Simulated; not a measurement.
## Single-point calculation, with input and output: Si₂H₇ClO₃F₂

Si₂H₇ClO₃F₂, computed with RKS PBE0-D4/def2-TZVPP.

The geometry is the product side of a reaction. The reaction was set up to form Si1–O8, H7–O10 and O2–H9 and to break Si1–O2, H7–O8 and H9–O10 (atoms counted from 1 in the order of the input); sticks are drawn by distance alone. The geometry comes from this level: PBE0-D4/def2-TZVP.

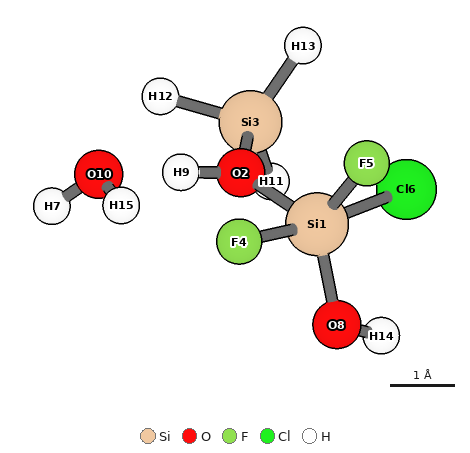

Fig. 1: The structure (ball-and-stick view, seen at a tilt; atoms are numbered from 1 in the order of the input).

Input file:
```yaml
crystal:
  periodic: [false, false, false]
  atoms:
    - {symbol: Si, position_ang: [-1.281495, 0.071407, 0.737785]}
    - {symbol: O, position_ang: [0.152025, -0.010828, -0.315219]}
    - {symbol: Si, position_ang: [0.701241, 1.037451, -1.573106]}
    - {symbol: F, position_ang: [-0.759371, -1.349371, 1.394101]}
    - {symbol: F, position_ang: [-2.595927, -0.570193, 0.116295]}
    - {symbol: Cl, position_ang: [-1.685649, 1.980815, -0.381910]}
    - {symbol: H, position_ang: [2.319236, -2.105997, 0.576068]}
    - {symbol: O, position_ang: [-1.226278, 0.852424, 2.166006]}
    - {symbol: H, position_ang: [0.743140, -0.834896, -0.153097]}
    - {symbol: O, position_ang: [1.443655, -2.130013, 0.181261]}
    - {symbol: H, position_ang: [1.127177, 2.346754, -1.053561]}
    - {symbol: H, position_ang: [1.919654, 0.265357, -1.945622]}
    - {symbol: H, position_ang: [-0.214559, 1.056576, -2.723535]}
    - {symbol: H, position_ang: [-1.464177, 1.779564, 2.097576]}
    - {symbol: H, position_ang: [0.821129, -2.389251, 0.877059]}
basis:
  gaussian: {orbitals: def2-TZVPP}
hamiltonian: {xc: pbe0, dispersion: d4}
output: {orbitals: {seedname: orbitals}}
```

Hardware: 4 CPU threads and a GPU, shared host.

Run as:
```bash
dft run in.yaml --threads 4 --pin off --events-out ev --progress --plain --max-ram 66560MiB --backend cuda --devices 0, --max-vram 37GiB
```

Output:
```
Functional definition: PBE0
  name "PBE0"
  cite "Adamo & Barone, J. Chem. Phys. 110, 6158 (1999) doi:10.1063/1.478522"
  cite "Perdew, Burke & Ernzerhof, Phys. Rev. Lett. 77, 3865 (1996) doi:10.1103/PhysRevLett.77.3865"
  parent pbe
  parameter a = 0.25
  parameter kappa = 0.804
  parameter beta = 0.06672455060314922
  exchange = (1 - a)*pbe_x(kappa = kappa, mu = beta*pi^2/3) + a*exact_x
  correlation = pbe_c(beta = beta)
2085 factors; their error is unknown
mean field evaluation 1: about -39947.0736 eV, gradient 8.8e1 eV
mean field evaluation 2: about -39934.4089 eV, gradient 1.2e2 eV
mean field evaluation 4: about -39958.2339 eV, gradient 5.0e0 eV
mean field evaluation 8: about -39958.2705 eV, gradient 5.3e-2 eV
mean field evaluation 16: about -39958.3695 eV, gradient 8.2e-5 eV
mean field -39958.36949723 eV, -1468.4429942676 hartree, gradient 8.2e-5 eV, S^2 0.000000; 0 other end points of the search recorded, 0 dependent functions left out
reference -39958.36953411 eV, -1468.4429956228 hartree; 47, 47 occupied and 332, 332 virtual orbitals, 2085 factors
Total energy: -39958.73195567 eV, -1468.4563143697 hartree
```

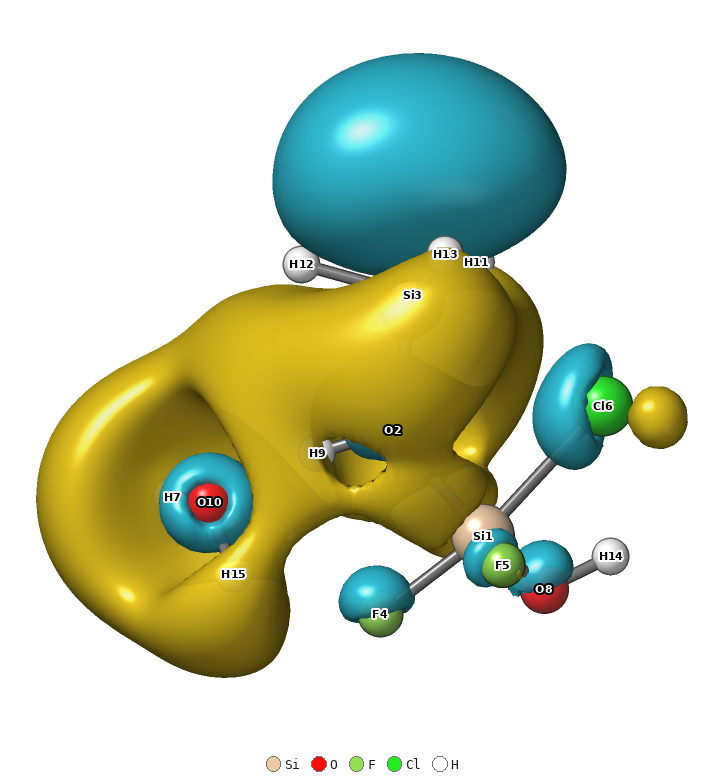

Fig. 2: The LUMO at ±0.06 Å⁻³ᐟ² (yellow and cyan are the two phases), seen at a tilt. By Hirshfeld shares it lies mainly on Si3 (40 %) and H7 (10 %). Its energy is −0.48 eV.

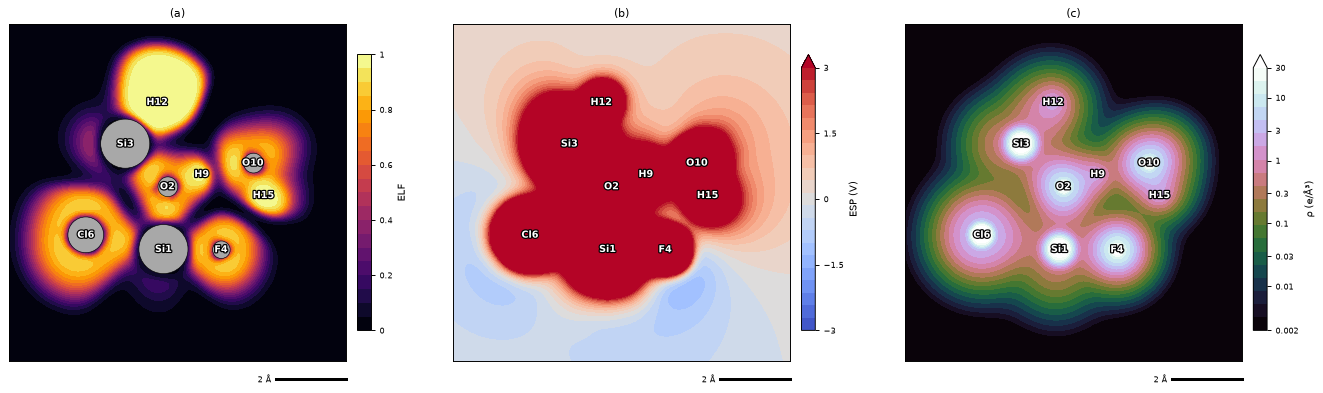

Fig. 3: (a) electron localisation function; (b) molecular electrostatic potential; (c) electron density on the plane of atoms O2, Si3 and H12. Grey discs, where drawn, cover atomic cores. The section cuts through Si, O, F, Cl and H sites. O10···H9 (1.51 Å): ρ is about 1.1 e/Å³ halfway, with its minimum of 0.51 e/Å³ about 1.1 Å from O; the ELF climbs to about 0.85 towards the hydrogen, as it does in any bond to H; by its geometry a hydrogen bond between the two molecules, with no shared pair.

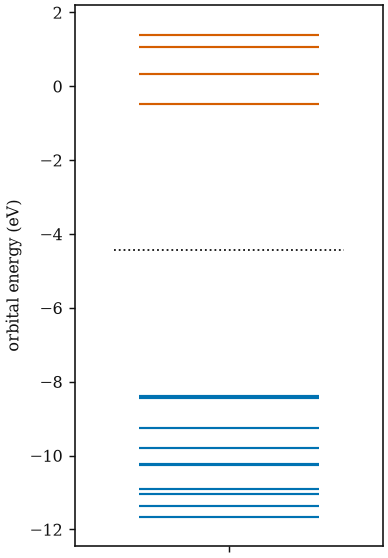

Fig. 4: Orbital energies near the frontier; the dotted line parts filled from empty levels, and levels within 0.02 eV of each other stand side by side. Highest filled −8.38 eV, lowest empty −0.48 eV, 7.90 eV apart.

Key numbers:

```json
{"quantity": "outcome", "value": "converged"}
{"quantity": "total energy", "value": "−39958.7320 eV"}
{"quantity": "mean-field energy", "value": "−39958.3695 eV"}
{"quantity": "dispersion energy", "value": "−0.3624 eV"}
{"quantity": "SCF solution under orbital rotations", "value": "stable"}
{"quantity": "HOMO", "value": "−8.38 eV"}
{"quantity": "LUMO", "value": "−0.48 eV"}
{"quantity": "wall time", "value": "6 s (CPU time 3.6 s; the host was busy)"}
{"quantity": "peak memory", "value": "0.92 GiB"}
```

Hardware: one NVIDIA H100 GPU, with 4 threads of AMD EPYC 7R13. The machine and GPU were shared, and the program was a development build.
